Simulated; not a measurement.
# How the atoms sit in In₆WO₁₂

In₆WO₁₂ in the trigonal space group R3̄; a = 9.428 Å and c = 8.861 Å. This is the relaxed structure, by LDA.

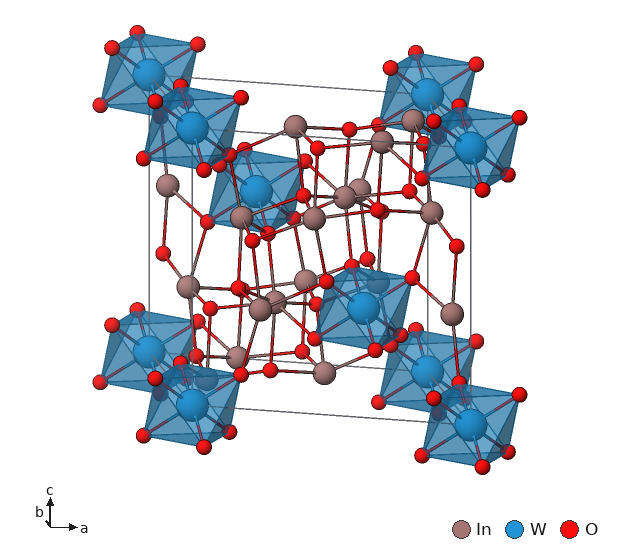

The W atoms sit inside the shaded polyhedra. Thin lines mark the conventional cell. Atoms beyond the cell are drawn where they complete the neighbours of those inside.

Each In has six O neighbours, 2.06–2.26 Å away. Around each W lie six O, at the corners of an octahedron, 1.92 Å away. No two WO₆ octahedra have an atom in common. The bonds link all atoms into one three-dimensional net.

The conventional cell holds 3 formula units in 682.2 Å³, which makes a density of 7.78 g/cm³. Whether In₆WO₁₂ takes this structure at room conditions isn't tested here.

Measured cost: 84 s on 4 threads of Arm Neoverse V2, shared host (cell relaxation, LDA, In6WO12, 19 atoms, k-mesh 5×5×5, cutoff 420 eV).
